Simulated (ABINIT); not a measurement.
# The band structure of CdCl₂

CdCl₂, tetragonal, space group P4̄m2 (No. 115), a = 4.077 Å and c = 5.347 Å. The plot shows bands computed with LDA in ABINIT (a plane-wave cutoff of 1279 eV). Dots are the computed points. Zero is the top of the valence band.

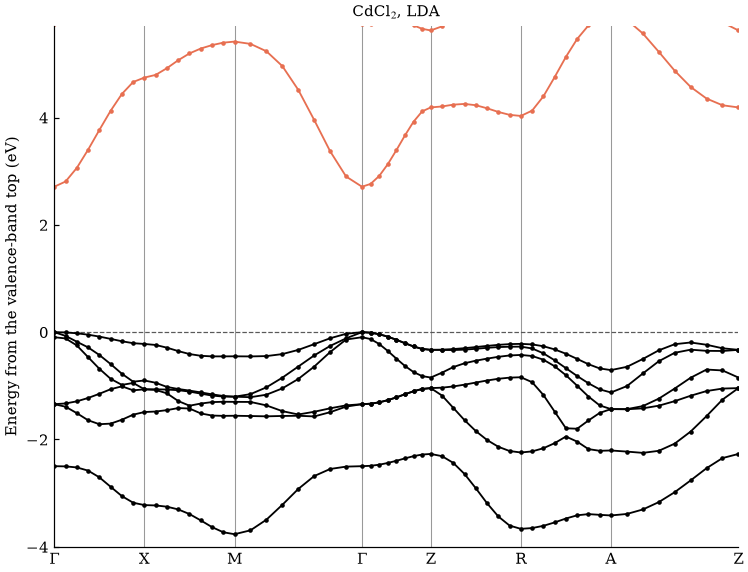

## Questions

1. Where on the path is the highest filled state?
2. Where does the lowest empty state lie?
3. Is the gap on this path direct, and how large is it?

## Answers

1. At Γ.
2. At Γ.
3. Direct, 2.71 eV.

Gaps from LDA tend to fall short of measured ones, often by a third or more. Spin–orbit coupling isn't included. This is not the usual form of CdCl₂, which has the space group R3̄m.

Wall times in the study that this comes from, which may hold more runs than are used here (ABINIT, LDA, CdCl2, 3 atoms, cutoff 47 Ha), all on 4 MPI ranks of Intel Xeon Platinum 8488C (Sapphire Rapids), shared host:

| run | k-mesh | wall time |
| --- | --- | --- |
| SCF | 6×6×4 | 73 s |
| bands | – | 82 s |

Each time is that of one step. Some steps read the files of earlier runs, which need not all be listed here.
